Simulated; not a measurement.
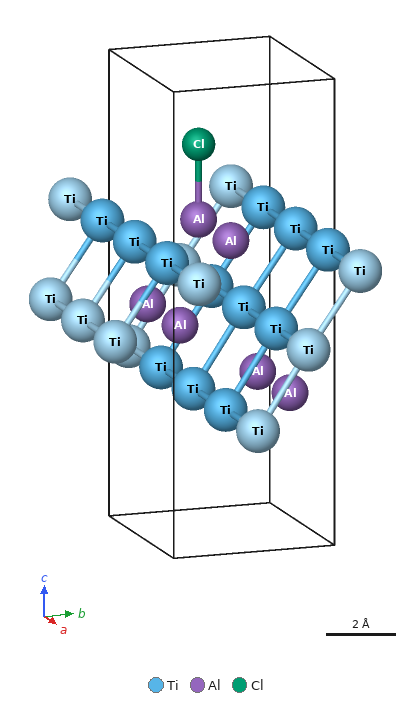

Fig. 1: The input geometry (ball-and-stick view of the cell of the calculation, with the vacuum cut short, seen slightly off an axis; neighbours outside the cell are drawn fainter). An atom can appear more than once, as a periodic image.

# Geometry relaxation, with input and output: Ti$_{6}$Al$_{6}$Cl (part 1 of 2)

Ti$_{6}$Al$_{6}$Cl (slab, 13 atoms in the cell), computed with DFT PBE, scalar-relativistic, plane waves, PAW, PAW set soft_1, no spin polarisation.

The structure derives from an entry of the Crystallography Open Database. The input holds or restrains some coordinates. Forces given for the steps count only the free coordinates.

## The input
```yaml
crystal:
  lattice:
    - [5.6437148484, 0.0, 0.0]
    - [0.0, 4.9580382204, 0.0]
    - [0.0, 0.0, 20.1871502218]
  atoms:
    - { symbol: Ti, position: [0.0, 0.32392942, 0.198145848] }
    - { symbol: Ti, position: [0.5, 0.32392942, 0.198145848] }
    - { symbol: Al, position: [0.25, 0.82392942, 0.198145848] }
    - { symbol: Al, position: [0.75, 0.82392942, 0.198145848] }
    - { symbol: Ti, position: [0.0, 0.6376472267, 0.31235486] }
    - { symbol: Ti, position: [0.5, 0.6376472267, 0.31235486] }
    - { symbol: Al, position: [0.25, 0.1401678715, 0.3113266791] }
    - { symbol: Al, position: [0.75, 0.1401678715, 0.3113266791] }
    - { symbol: Ti, position: [0.0, 0.9594831185, 0.4225709841] }
    - { symbol: Ti, position: [0.5, 0.9594831185, 0.4225709841] }
    - { symbol: Al, position: [0.25, 0.4565330409, 0.4303306869] }
    - { symbol: Al, position: [0.75, 0.4565330409, 0.4303306869] }
    - { symbol: Cl, position: [0.25, 0.4565330409, 0.5412923618] }
basis:
  ecutwfc: 420
kpoints:
  mp_grid: { grid: [5, 6, 1] }
hamiltonian:
  xc: pbe
  pseudopotentials: { kind: paw, paw: { folder: soft_1 } }
scf:
  occupations: { method: gaussian, width: 0.1 }
output:
  forces: true
  eigenvalues: true
  write_density: true
  write_potential: true
  elf: true
  volumetric_format: npy
relax:
  adjacent_minimum: "off"
  f_tol: 0.025
  max_steps: 16
  constraints:
    - { sites: [0, 1, 2, 3, 4, 5, 6, 7, 8, 9, 10, 11] }
    - { sites: [12], fix: xy }
efield:
  axis: 3
  dipole_correction: true
  ramp_width: 0.04
```

Hardware: 4 threads of AMD EPYC (Zen 5), 32 GiB of memory available, shared host.

Launched with:
```bash
dft run input.yaml --threads 4 --pin off --max-ram 12288MiB --backend cpu --events-out ev --progress --plain --runs-dir out
```

## The program's output
```
Engine: dft, x86_64-unknown-linux-gnu
Pseudopotentials: kind: paw
Pseudopotential: Ti, paw, valence charge 12, recommended cutoff 420 eV (normal), [file]
Pseudopotential: Al, paw, valence charge 3, recommended cutoff 420 eV (normal), [file]
Pseudopotential: Cl, paw, valence charge 7, recommended cutoff 420 eV (normal), [file]
Functional definition: PBE
  parameter kappa = 0.804
  parameter beta = 0.06672455060314922
  exchange = pbe_x(kappa = kappa, mu = beta*pi^2/3)
  correlation = pbe_c(beta = beta)
Crystal: 13 atoms, lattice volume = 564.872 Å³
Basis set: ecut = 420 eV, 11073 PW (Γ), exchange–correlation on 80×72×270 points (8 copies of the dense FFT grid, shifted against one another)
Bands: 62, of which v1, the nominal top of the filled ones, is band 49 counted from 1 (48 counted from 0)
Symmetry: 2 space group operations
Space group: Pm (ITA 6), of the structure as read, at distance tolerance 8.3e-5 Å
k-points: 12 of 30 (time reversal used)
Non-local potential: Ti, projectors of the file, l = 0: 3, l = 1: 2, l = 2: 3, l = 3: 1
Non-local potential: Al, projectors of the file, l = 0: 2, l = 1: 2, l = 2: 1
Non-local potential: Cl, projectors of the file, l = 0: 2, l = 1: 2, l = 2: 1
PAW form: soft (Blöchl's): semilocal exchange-correlation on the pseudo side does not see the compensation charge
PAW one-centre angular grid: Ti, 590 points (default); XC on 64 Gauss nodes
PAW one-centre angular grid: Al, 110 points (default); XC on 64 Gauss nodes
PAW one-centre angular grid: Cl, 110 points (default); XC on 64 Gauss nodes
Initial density: superposition of atomic densities (neutral atoms: chi_scale 0, normalization atom)
Initial wavefunctions: pseudopotential atomic-orbital guess
Functional: x = pbe(κ = 0.804, μ = 0.2195149727645171), c = pbe(β = 0.06672455060314922)
SCF iter   1: F=—  HF=-19308.799512 eV  |F-HF|=—  |Δ(HF+E_count)|=         —  Δρ=3.82e-2  dr2=5.06e1  ethr=3.10e-3  p=-0.000 e·Å  D=-1.21e-6 V/Å  ΔV_dip=0.00 eV  dr2_dipole=2.46e-2  V_vac-E_F(+/−)=7.61/7.61 eV  ⟨swp⟩=8.9  Hψ=3823  notcnv=0
efield: sawtooth ramp at fractional position 0.8497 (placed from the atoms, in the widest stretch of the axis that holds none; the zero of the levels goes with the place), width 0.0400; the density the first Hamiltonian is built on has a dipole p = -0.000 e·Å; the dipole correction subtracts the counter field D = -1.21e-6 V/Å, which shifts the + side's vacuum level by +0.00 eV against the − side's; the planar-averaged density in the ramp window peaks in size at 1.1e-6 e/Å³
preconditioner: auto → LDOS  [metal: Δε(μ)=0.031 eV  Ē_g=4.341 eV  σ=0.100 eV  W_gap=0.17  n_scr=84 (ndim 8)  ℏωp=10.9 eV  f_vac=0.499  D(μ)=10.52/eV (n_scr^D=66)  β→1.0]
SCF iter   2: F=—  HF=-19304.147536 eV  |F-HF|=—  |Δ(HF+E_count)|=    4.65e0  Δρ=3.56e-2  dr2=2.58e1  ethr=3.10e-3  p=-0.124 e·Å  D=-3.96e-2 V/Å  ΔV_dip=0.80 eV  dr2_dipole=1.39e0  V_vac-E_F(+/−)=4.93/4.13 eV  ⟨swp⟩=4.2  Hψ=1995  notcnv=0  defer=51
SCF iter   3: F=—  HF=-19303.065472 eV  |F-HF|=—  |Δ(HF+E_count)|=    1.08e0  Δρ=8.08e-3  dr2=1.69e0  ethr=3.10e-3  p=-0.115 e·Å  D=-3.70e-2 V/Å  ΔV_dip=0.75 eV  dr2_dipole=3.68e-2  V_vac-E_F(+/−)=5.77/5.02 eV  ⟨swp⟩=3.3  Hψ=1641  notcnv=0  defer=44
SCF iter   4: F=—  HF=-19302.952255 eV  |F-HF|=—  |Δ(HF+E_count)|=   1.13e-1  Δρ=2.68e-3  dr2=7.21e-2  ethr=1.74e-3  p=-0.157 e·Å  D=-5.01e-2 V/Å  ΔV_dip=1.01 eV  dr2_dipole=7.57e-5  V_vac-E_F(+/−)=5.43/4.42 eV  ⟨swp⟩=2.1  Hψ=938  notcnv=0  defer=44
SCF iter   5: F=—  HF=-19302.946945 eV  |F-HF|=—  |Δ(HF+E_count)|=   5.31e-3  Δρ=1.83e-3  dr2=3.82e-2  ethr=7.43e-5  p=-0.161 e·Å  D=-5.17e-2 V/Å  ΔV_dip=1.04 eV  dr2_dipole=4.73e-4  V_vac-E_F(+/−)=5.29/4.25 eV  ⟨swp⟩=2.8  Hψ=1411  notcnv=0  defer=47
SCF iter   6: F=—  HF=-19302.949316 eV  |F-HF|=—  |Δ(HF+E_count)|=   2.37e-3  Δρ=7.30e-4  dr2=3.84e-3  ethr=3.94e-5  p=-0.162 e·Å  D=-5.18e-2 V/Å  ΔV_dip=1.05 eV  dr2_dipole=1.01e-4  V_vac-E_F(+/−)=5.26/4.22 eV  ⟨swp⟩=1.7  Hψ=783  notcnv=0  defer=47
SCF iter   7: F=—  HF=-19302.950413 eV  |F-HF|=—  |Δ(HF+E_count)|=   1.10e-3  Δρ=2.71e-4  dr2=7.42e-4  ethr=3.96e-6  p=-0.162 e·Å  D=-5.20e-2 V/Å  ΔV_dip=1.05 eV  dr2_dipole=3.05e-5  V_vac-E_F(+/−)=5.25/4.20 eV  ⟨swp⟩=2.0  Hψ=918  notcnv=0  defer=47
SCF iter   8: F=—  HF=-19302.950725 eV  |F-HF|=—  |Δ(HF+E_count)|=   3.12e-4  Δρ=9.84e-5  dr2=6.56e-5  ethr=7.65e-7  p=-0.162 e·Å  D=-5.19e-2 V/Å  ΔV_dip=1.05 eV  dr2_dipole=2.28e-6  V_vac-E_F(+/−)=5.25/4.20 eV  ⟨swp⟩=2.0  Hψ=1023  notcnv=0  defer=45
SCF iter   9: F=-19302.950788 eV  HF=-19302.950776 eV  |F-HF|=1.15e-5  |Δ(HF+E_count)|=   5.18e-5  Δρ=3.57e-5  dr2=4.99e-6  ethr=1.61e-8  p=-0.162 e·Å  D=-5.20e-2 V/Å  ΔV_dip=1.05 eV  dr2_dipole=2.16e-7  V_vac-E_F(+/−)=5.25/4.20 eV  ⟨swp⟩=27.5  Hψ=8711  notcnv=0
SCF 1 converged in 9 iterations: F = -19302.950788 eV  dr2 = 4.99e-6
  greatest PAW one-centre occupation: 0.999 electrons in one spin orbital (limit 2), on the Ti atom at site 1 (counted from 0), in its partial waves of l = 0
relax step   1: F+E_penalty+E_count = -19302.95078781 eV  Δ(F+E_penalty+E_count) = +0.000e0 eV  max|allowed force component| = 7.052e-2 eV/Å  Δτ_max = 0.0000 Å  (9 SCF iters, dr2 threshold 1.56e-5 eV, accepted)
Initial density: handed on by an earlier stage of this run
Initial wavefunctions: those handed on with the density
iter 1 solved again at ethr=2.08e-7 eV; its pass at ethr=3.10e-3 eV (dr2=2.02e-4 eV) is discarded
SCF iter   1: F=—  HF=-19302.950889 eV  |F-HF|=—  |Δ(HF+E_count)|=         —  Δρ=9.28e-5  dr2=2.11e-4  ethr=2.08e-7  p=-0.162 e·Å  D=-5.20e-2 V/Å  ΔV_dip=1.05 eV  dr2_dipole=9.63e-5  V_vac-E_F(+/−)=5.25/4.20 eV  ⟨swp⟩=2.0  Hψ=1893  notcnv=0
efield: sawtooth ramp at fractional position 0.8497 (handed on by an earlier solve), width 0.0400; the density the first Hamiltonian is built on has a dipole p = -0.162 e·Å; the dipole correction subtracts the counter field D = -5.20e-2 V/Å, which shifts the + side's vacuum level by +1.05 eV against the − side's; the planar-averaged density in the ramp window peaks in size at 4.0e-6 e/Å³
preconditioner: auto → LDOS  [metal: Δε(μ)=0.011 eV  Ē_g=4.175 eV  σ=0.100 eV  W_gap=0.06  n_scr=84 (ndim 8)  ℏωp=10.9 eV  f_vac=0.518  D(μ)=14.25/eV (n_scr^D=92)  β→1.0]
SCF iter   2: F=—  HF=-19302.950881 eV  |F-HF|=—  |Δ(HF+E_count)|=   8.55e-6  Δρ=7.82e-5  dr2=4.88e-5  ethr=2.08e-7  p=-0.164 e·Å  D=-5.27e-2 V/Å  ΔV_dip=1.06 eV  dr2_dipole=3.14e-6  V_vac-E_F(+/−)=5.26/4.20 eV  ⟨swp⟩=2.8  Hψ=1005  notcnv=0
SCF iter   3: F=—  HF=-19302.951014 eV  |F-HF|=—  |Δ(HF+E_count)|=   1.33e-4  Δρ=2.72e-5  dr2=1.04e-5  ethr=5.04e-8  p=-0.164 e·Å  D=-5.25e-2 V/Å  ΔV_dip=1.06 eV  dr2_dipole=3.27e-7  V_vac-E_F(+/−)=5.26/4.20 eV  ⟨swp⟩=3.0  Hψ=1070  notcnv=0
SCF iter   4: F=—  HF=-19302.951013 eV  |F-HF|=—  |Δ(HF+E_count)|=   3.64e-7  Δρ=1.05e-5  dr2=1.54e-6  ethr=1.08e-8  p=-0.164 e·Å  D=-5.26e-2 V/Å  ΔV_dip=1.06 eV  dr2_dipole=3.99e-9  V_vac-E_F(+/−)=5.26/4.20 eV  ⟨swp⟩=2.4  Hψ=1003  notcnv=0
SCF iter   5: F=—  HF=-19302.951014 eV  |F-HF|=—  |Δ(HF+E_count)|=   6.83e-7  Δρ=3.92e-6  dr2=1.82e-7  ethr=1.59e-9  p=-0.164 e·Å  D=-5.26e-2 V/Å  ΔV_dip=1.06 eV  dr2_dipole=2.03e-10  V_vac-E_F(+/−)=5.26/4.20 eV  ⟨swp⟩=2.0  Hψ=927  notcnv=0
SCF iter   6: F=-19302.951014 eV  HF=-19302.951014 eV  |F-HF|=2.91e-8  |Δ(HF+E_count)|=   7.76e-8  Δρ=1.32e-6  dr2=2.49e-8  ethr=1.03e-10  p=-0.164 e·Å  D=-5.26e-2 V/Å  ΔV_dip=1.06 eV  dr2_dipole=5.44e-9  V_vac-E_F(+/−)=5.26/4.20 eV  ⟨swp⟩=15.2  Hψ=5499  notcnv=0
SCF 2 converged in 6 iterations: F = -19302.951014 eV  dr2 = 2.49e-8
relax step   2: F+E_penalty+E_count = -19302.95101428 eV  Δ(F+E_penalty+E_count) = -2.265e-4 eV  max|allowed force component| = 3.097e-2 eV/Å  Δτ_max = 0.0044 Å  (6 SCF iters, accepted)
SCF iter   1: F=—  HF=-19302.950948 eV  |F-HF|=—  |Δ(HF+E_count)|=         —  Δρ=6.87e-5  dr2=1.39e-4  ethr=1.35e-6  p=-0.164 e·Å  D=-5.26e-2 V/Å  ΔV_dip=1.06 eV  dr2_dipole=6.50e-5  V_vac-E_F(+/−)=5.26/4.20 eV  ⟨swp⟩=2.0  Hψ=1087  notcnv=0
efield: sawtooth ramp at fractional position 0.8497 (handed on by an earlier solve), width 0.0400; the density the first Hamiltonian is built on has a dipole p = -0.164 e·Å; the dipole correction subtracts the counter field D = -5.26e-2 V/Å, which shifts the + side's vacuum level by +1.06 eV against the − side's; the planar-averaged density in the ramp window peaks in size at 4.0e-6 e/Å³
preconditioner: auto → LDOS  [metal: Δε(μ)=0.011 eV  Ē_g=4.172 eV  σ=0.100 eV  W_gap=0.06  n_scr=84 (ndim 8)  ℏωp=10.9 eV  f_vac=0.518  D(μ)=14.24/eV (n_scr^D=92)  β→1.0]
SCF iter   2: F=—  HF=-19302.950927 eV  |F-HF|=—  |Δ(HF+E_count)|=   2.13e-5  Δρ=6.26e-5  dr2=3.31e-5  ethr=1.44e-7  p=-0.166 e·Å  D=-5.32e-2 V/Å  ΔV_dip=1.07 eV  dr2_dipole=1.62e-6  V_vac-E_F(+/−)=5.27/4.20 eV  ⟨swp⟩=3.0  Hψ=1193  notcnv=0
SCF iter   3: F=—  HF=-19302.951069 eV  |F-HF|=—  |Δ(HF+E_count)|=   1.42e-4  Δρ=1.92e-5  dr2=6.20e-6  ethr=3.41e-8  p=-0.166 e·Å  D=-5.30e-2 V/Å  ΔV_dip=1.07 eV  dr2_dipole=1.93e-7  V_vac-E_F(+/−)=5.27/4.20 eV  ⟨swp⟩=3.0  Hψ=1088  notcnv=0
SCF iter   4: F=—  HF=-19302.951068 eV  |F-HF|=—  |Δ(HF+E_count)|=   1.01e-6  Δρ=7.14e-6  dr2=1.02e-6  ethr=6.39e-9  p=-0.166 e·Å  D=-5.31e-2 V/Å  ΔV_dip=1.07 eV  dr2_dipole=3.95e-11  V_vac-E_F(+/−)=5.27/4.20 eV  ⟨swp⟩=2.7  Hψ=996  notcnv=0
SCF iter   5: F=-19302.951068 eV  HF=-19302.951068 eV  |F-HF|=8.40e-10  |Δ(HF+E_count)|=   1.13e-7  Δρ=2.41e-6  dr2=7.52e-8  ethr=1.03e-10  p=-0.166 e·Å  D=-5.31e-2 V/Å  ΔV_dip=1.07 eV  dr2_dipole=3.09e-9  V_vac-E_F(+/−)=5.27/4.20 eV  ⟨swp⟩=14.2  Hψ=6069  notcnv=0
SCF 3 converged in 5 iterations: F = -19302.951068 eV  dr2 = 7.52e-8
relax step   3: F+E_penalty+E_count = -19302.95106835 eV  Δ(F+E_penalty+E_count) = -5.408e-5 eV  max|allowed force component| = 2.741e-4 eV/Å  Δτ_max = 0.0035 Å  (5 SCF iters, accepted)
```

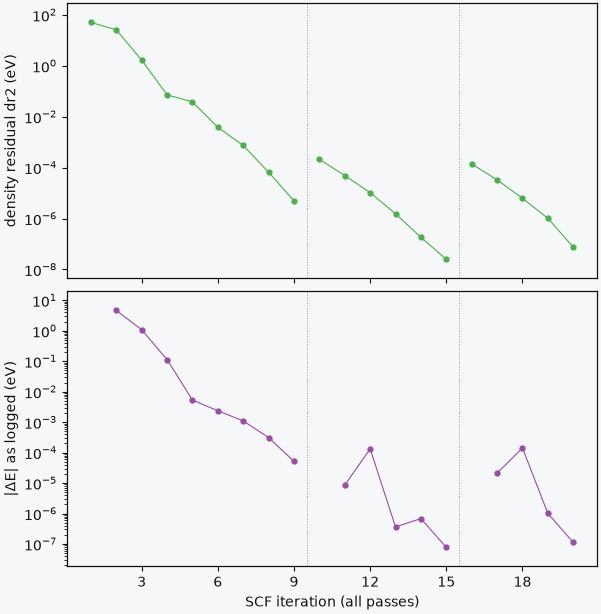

Fig. 2: Convergence of the self-consistent field: density residual dr2 and size of the energy change against the SCF iteration. The dotted lines part the SCF passes of the relaxation: geometry steps, rejected trials and re-solves on a re-selected basis. The passes take 9, 6 and 5 iterations.

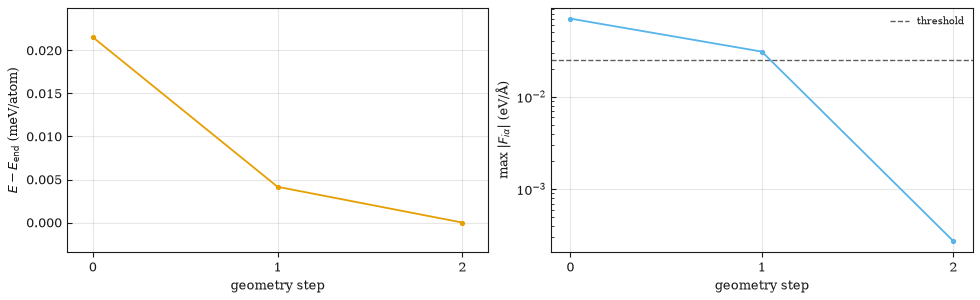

Fig. 3: Progress of the restrained relaxation, step by step (the first geometry is step 0 here and step 1 in the log). The energy falls by next to nothing (0.0 meV per atom) in 2 geometry steps. Largest force component: 0.071 eV/Å at the start, 0.00027 eV/Å at the end. The largest move is that of Cl13, 0.008 Å. Ti and Al stay in place. The lattice vectors keep their values. Among the contacts that change: Al11–Cl13 2.240 → 2.248 Å. (Atoms are counted from 1 in the order of the input.)

The PBE relaxation behind this (13 atoms in its input) took 11 s of wall time on 4 threads of AMD EPYC 9R45 (Zen 5). The machine was shared, and the program was a development build.
